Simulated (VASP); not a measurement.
# A VASP study of Co2Si (LDA): structure first, properties next, part 4 of 8

Wanted: the relaxed cell of Co2Si and its properties. The start is a cell from a database of measured crystal structures.

VASP 6.6.1; LDA, spin-polarised from a ferromagnetic start; plane waves and PAW (Co, Si).

So far. Step 3 (Second relaxation): It ends with a largest force of 0.009 eV/Å and a pressure of 0.13 GPa. Step 4 (Density, ELF and potential (LDA)): In this run the pressure is 0.33 GPa, with stress components up to 0.35 GPa and forces up to 0.009 eV/Å, so either the cell is not fully relaxed at these settings or the loop stopped before the stress settled.

## Step 5: Band structure (LDA)

The mesh alone shows little of the dispersion and can miss band extrema, so KPOINTS_OPT adds a path through the symmetry points after the self-consistent cycle.

Input file INCAR:

```
SYSTEM = Co2Si
PREC = Accurate
ENCUT = 400
EDIFF = 1E-06
NELM = 100
ISMEAR = 1
SIGMA = 0.2
LREAL = .FALSE.
ALGO = Normal
GGA = CA
NBANDS = 88
ISPIN = 2
MAGMOM = 2 2 2 2 2 2 2 2 0 0 0 0
LASPH = .TRUE.
LMAXMIX = 4
LORBIT = 11
LWAVE = .FALSE.
LCHARG = .FALSE.
KPAR = 8
```

Input file POSCAR:

```
Co2Si
1.0
    4.7585978394      0.0000000000      0.0000000000
    0.0000000000      3.6340139510      0.0000000000
    0.0000000000      0.0000000000      6.9083654600
Co Si
8 4
Direct
    0.9612816497      0.7500000000      0.2190710225
    0.0387183503      0.2500000000      0.7809289775
    0.5387183503      0.2500000000      0.7190710225
    0.4612816497      0.7500000000      0.2809289775
    0.8269580259      0.7500000000      0.5652619719
    0.1730419741      0.2500000000      0.4347380281
    0.6730419741      0.2500000000      0.0652619719
    0.3269580259      0.7500000000      0.9347380281
    0.3003515370      0.7500000000      0.6051071755
    0.6996484630      0.2500000000      0.3948928245
    0.1996484630      0.2500000000      0.1051071755
    0.8003515370      0.7500000000      0.8948928245
```

Input file KPOINTS:

```
Automatic mesh
0
Gamma
6 7 4
0 0 0
```

Input file KPOINTS_OPT:

```
Line mode
12
Line-mode
Reciprocal
  0.00000000   0.00000000   0.00000000 GAMMA
  0.00000000  -0.50000000   0.00000000 X

  0.00000000  -0.50000000   0.00000000 X
 -0.50000000  -0.50000000   0.00000000 S

 -0.50000000  -0.50000000   0.00000000 S
 -0.50000000   0.00000000   0.00000000 Y

 -0.50000000   0.00000000   0.00000000 Y
  0.00000000   0.00000000   0.00000000 GAMMA

  0.00000000   0.00000000   0.00000000 GAMMA
  0.00000000   0.00000000  -0.50000000 Z

  0.00000000   0.00000000  -0.50000000 Z
  0.00000000  -0.50000000  -0.50000000 U

  0.00000000  -0.50000000  -0.50000000 U
 -0.50000000  -0.50000000  -0.50000000 R

 -0.50000000  -0.50000000  -0.50000000 R
 -0.50000000   0.00000000  -0.50000000 T

 -0.50000000   0.00000000  -0.50000000 T
  0.00000000   0.00000000  -0.50000000 Z

 -0.50000000   0.00000000   0.00000000 Y
 -0.50000000   0.00000000  -0.50000000 T

  0.00000000  -0.50000000  -0.50000000 U
  0.00000000  -0.50000000   0.00000000 X

 -0.50000000  -0.50000000   0.00000000 S
 -0.50000000  -0.50000000  -0.50000000 R
```

The projector-augmented-wave data sets are Co and Si (LDA family, release 64).

Run with:

```console
$ mpirun -np 8 vasp_std
```

What it wrote:

```text
[... set-up lines as in an earlier step ...]
 entering main loop
       N       E                     dE             d eps       ncg     rms          rms(c)
DAV:   1     0.633735890031E+03    0.63374E+03   -0.26870E+04 16896   0.104E+03
DAV:   2    -0.222498647711E+02   -0.65599E+03   -0.58940E+03 16896   0.271E+02
DAV:   3    -0.102741581466E+03   -0.80492E+02   -0.68778E+02 17800   0.107E+02
DAV:   4    -0.106226581718E+03   -0.34850E+01   -0.34409E+01 19432   0.250E+01
DAV:   5    -0.106317100067E+03   -0.90518E-01   -0.90477E-01 22720   0.315E+00    0.415E+01
DAV:   6    -0.107339140482E+03   -0.10220E+01   -0.55347E+01 21208   0.875E+01    0.302E+01
DAV:   7    -0.992714113128E+02    0.80677E+01   -0.36699E+01 20368   0.782E+01    0.247E+01
DAV:   8    -0.991025524341E+02    0.16886E+00   -0.15976E+01 21168   0.632E+01    0.211E+01
DAV:   9    -0.961455872133E+02    0.29570E+01   -0.37916E+00 22080   0.286E+01    0.444E+00
DAV:  10    -0.961479712089E+02   -0.23840E-02   -0.79872E-01 21112   0.483E+00    0.230E+00
DAV:  11    -0.961319758177E+02    0.15995E-01   -0.60995E-02 22472   0.194E+00    0.110E+00
DAV:  12    -0.961298743406E+02    0.21015E-02   -0.89116E-03 21664   0.599E-01    0.323E-01
DAV:  13    -0.961302195295E+02   -0.34519E-03   -0.10705E-03 22152   0.197E-01    0.260E-01
DAV:  14    -0.961304328423E+02   -0.21331E-03   -0.21037E-04 24848   0.102E-01    0.155E-01
DAV:  15    -0.961307515658E+02   -0.31872E-03   -0.27718E-04 23920   0.144E-01    0.123E-01
DAV:  16    -0.961308919018E+02   -0.14034E-03   -0.13632E-04 24208   0.716E-02    0.933E-02
DAV:  17    -0.961310515455E+02   -0.15964E-03   -0.10489E-04 22968   0.961E-02    0.761E-02
DAV:  18    -0.961311580538E+02   -0.10651E-03   -0.13635E-04 22960   0.953E-02    0.566E-02
DAV:  19    -0.961312873883E+02   -0.12933E-03   -0.38075E-04 21392   0.182E-01    0.310E-02
DAV:  20    -0.961313468483E+02   -0.59460E-04   -0.27795E-04 24152   0.117E-01    0.229E-02
DAV:  21    -0.961313769953E+02   -0.30147E-04   -0.12025E-04 24072   0.825E-02    0.169E-02
DAV:  22    -0.961313962629E+02   -0.19268E-04   -0.14892E-04 21736   0.112E-01    0.112E-02
DAV:  23    -0.961314043845E+02   -0.81216E-05   -0.57670E-05 22392   0.340E-02    0.790E-03
DAV:  24    -0.961314073324E+02   -0.29479E-05   -0.29716E-05 21224   0.532E-02    0.526E-03
DAV:  25    -0.961314085051E+02   -0.11727E-05   -0.11676E-05 22216   0.174E-02    0.285E-03
DAV:  26    -0.961314086547E+02   -0.14957E-06   -0.24979E-06  9672   0.136E-02
   1 F= -.96131409E+02 E0= -.96126022E+02  d E =-.161585E-01  mag=    -0.0007
 Start KPOINTS_OPT (optional k-point list driver)
k-point batch [1-48\144]
       N       E                     dE             ncg
DAV:   1     0.734143252930E+05   -0.49433E+04    16896
DAV:   2     0.427661958363E+05   -0.30648E+05    16896
DAV:   3     0.390567394490E+05   -0.37095E+04    17976
DAV:   4     0.389015902846E+05   -0.15515E+03    19296
DAV:   5     0.388971463211E+05   -0.44440E+01    24848
DAV:   6     0.388970951313E+05   -0.51190E-01    25176
DAV:   7     0.388970943631E+05   -0.76819E-03    24928
DAV:   8     0.388970943479E+05   -0.15216E-04    19792
DAV:   9     0.388970943470E+05   -0.88554E-06    13368
[...]
k-point batch [97-144\144]
       N       E                     dE             ncg
DAV:   1     0.733845313951E+05   -0.20127E+05    16904
DAV:   2     0.427748337698E+05   -0.30610E+05    16896
DAV:   3     0.390607424865E+05   -0.37141E+04    17944
DAV:   4     0.389061166174E+05   -0.15463E+03    19448
DAV:   5     0.389016832133E+05   -0.44334E+01    25080
DAV:   6     0.389016319442E+05   -0.51269E-01    25016
DAV:   7     0.389016311896E+05   -0.75455E-03    25144
DAV:   8     0.389016311745E+05   -0.15177E-04    19712
DAV:   9     0.389016311737E+05   -0.79031E-06    13392
```

The job ended after 3.4 min (8 MPI ranks of AMD EPYC 9R45, shared host; peak memory 7 GiB).

OUTCAR, selected parts (step 5):

```text
   k-points           NKPTS =     48   k-points in BZ     NKDIM =     48   number of bands    NBANDS=     88

   NELECT =      88.0000    total number of electrons

 E-fermi :  12.4490

 spin component 1
 k-point     1 :       0.0000    0.0000    0.0000
  band No.  band energies     occupation
    ...
     40      12.0432      1.00728
     41      12.0817      1.01307
     42      12.0996      1.01655
     43      12.2584      1.01951
     44      12.3955      0.71779
     45      12.5029      0.28087
     46      12.5250      0.20284
     47      12.9574     -0.00096
     48      13.4960     -0.00000
     49      14.2565     -0.00000
    ...

 k-point     2 :       0.1667    0.0000    0.0000
  band No.  band energies     occupation
    ...
     40      11.9112      1.00048
     41      11.9882      1.00266
     42      12.2107      1.03528
     43      12.2441      1.02750
     44      12.3306      0.91635
     45      12.5197      0.22051
     46      12.7457     -0.02838
     47      12.9359     -0.00154
     48      13.8894     -0.00000
     49      14.8495     -0.00000
    ...

  Total        0.2304353      0.2567088      0.2433140     -0.0000000      0.0000000      0.0000000
  in kB        3.0904284      3.4427888      3.2631478     -0.0000000      0.0000000      0.0000000
  external PRESSURE =       3.2654550 kB  Pullay stress =       0.0000000 kB

 POSITION                                       TOTAL-FORCE (eV/Angst)
 -----------------------------------------------------------------------------------
      4.57435      2.72551      1.51342        -0.001816      0.000000      0.003839
      0.18425      0.90850      5.39494         0.001816     -0.000000     -0.003839
      2.56354      0.90850      4.96761         0.001816     -0.000000      0.003839
      2.19505      2.72551      1.94076        -0.001816      0.000000     -0.003839
      3.93516      2.72551      3.90504         0.002127      0.000000     -0.000521
      0.82344      0.90850      3.00333        -0.002127     -0.000000      0.000521
      3.20274      0.90850      0.45085        -0.002127      0.000000     -0.000521
      1.55586      2.72551      6.45751         0.002127      0.000000      0.000521
      1.42925      2.72551      4.18030         0.008484      0.000000     -0.001432
      3.32935      0.90850      2.72806        -0.008484      0.000000      0.001432
      0.95005      0.90850      0.72612        -0.008484      0.000000     -0.001432
      3.80855      2.72551      6.18225         0.008484     -0.000000      0.001432
 -----------------------------------------------------------------------------------
    total drift:                                0.000000      0.000000      0.000000

  FREE ENERGIE OF THE ION-ELECTRON SYSTEM (eV)
  ---------------------------------------------------
  free  energy   TOTEN  =       -96.1314086547 eV

  energy  without entropy=      -96.1152501510  energy(sigma->0) =      -96.12602249

 magnetization (x)
# of ion       s       p       d       tot
------------------------------------------
    1       -0.000   0.000  -0.000  -0.000
    2       -0.000   0.000  -0.000  -0.000
    3       -0.000   0.000  -0.000  -0.000
    4       -0.000   0.000  -0.000  -0.000
    5        0.000   0.000  -0.000  -0.000
    6        0.000   0.000  -0.000  -0.000
    7        0.000   0.000  -0.000  -0.000
    8        0.000   0.000  -0.000  -0.000
    9       -0.000   0.000   0.000   0.000
   10       -0.000   0.000   0.000   0.000
   11       -0.000   0.000   0.000   0.000
   12       -0.000   0.000   0.000   0.000
--------------------------------------------------
tot          0.000   0.000  -0.001  -0.001

[... 9 parts as in an earlier step ...]

[... 12 further parts left out ...]
```

This step gave:

* bands: 88
* pressure: 0.3265 GPa

Both spin channels agree. Electronic bands along the path, in eV, zero at the Fermi level; # counts the bands kept:

```tsv
point	#39	#40	#41	#42	#43	#44	#45	#46
Γ	-0.37	-0.35	-0.19	-0.05	0.05	0.08	0.51	1.05
X	-0.85	-0.85	-0.44	-0.44	0.07	0.07	0.11	0.11
S	-0.49	-0.49	-0.49	-0.49	0.32	0.32	0.32	0.32
Y	-0.24	-0.24	-0.23	-0.23	0.06	0.06	2.38	2.38
Γ	-0.37	-0.35	-0.19	-0.05	0.05	0.08	0.51	1.05
Z	-0.15	-0.15	-0.03	-0.03	0.03	0.03	0.70	0.70
U	-0.82	-0.82	-0.35	-0.35	0.04	0.04	0.56	0.56
R	-0.62	-0.62	-0.62	-0.62	0.36	0.36	0.36	0.36
T	-0.33	-0.33	0.07	0.07	0.62	0.62	1.17	1.17
Z	-0.15	-0.15	-0.03	-0.03	0.03	0.03	0.70	0.70
jump to Y	-0.24	-0.24	-0.23	-0.23	0.06	0.06	2.38	2.38
T	-0.33	-0.33	0.07	0.07	0.62	0.62	1.17	1.17
jump to U	-0.82	-0.82	-0.35	-0.35	0.04	0.04	0.56	0.56
X	-0.85	-0.85	-0.44	-0.44	0.07	0.07	0.11	0.11
jump to S	-0.49	-0.49	-0.49	-0.49	0.32	0.32	0.32	0.32
R	-0.62	-0.62	-0.62	-0.62	0.36	0.36	0.36	0.36
```

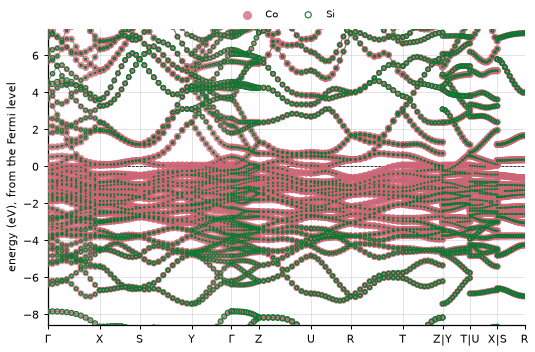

Electronic bands along the path; dots are coloured as in the legend, and their area grows with the weight.

At the settings of the relaxation, from a rebuilt basis or a loop that stopped before the stress settled, the cell is under a pressure of 0.3 GPa.

(Continued in part 5 of 8.)

[Lines on the potential files, build, host, timing and source positions are cut from VASP's logs without a mark.]

[Logs are printed without paths, hosts, clocks, repeated set-up lines and the standing remarks that a program may print on its own settings, such as how far it seeks lower states.]

[Hosts, paths, dates, database ids (printed as entryN), source tags and the programs' standing remarks are cut or masked in the printed files.]

[A measured line is paired with the nearest computed mode of its activity, which favours agreement.]

[In band tables of VASP the shares of atoms and orbitals are scaled to a sum of 1 inside the atoms' spheres.]
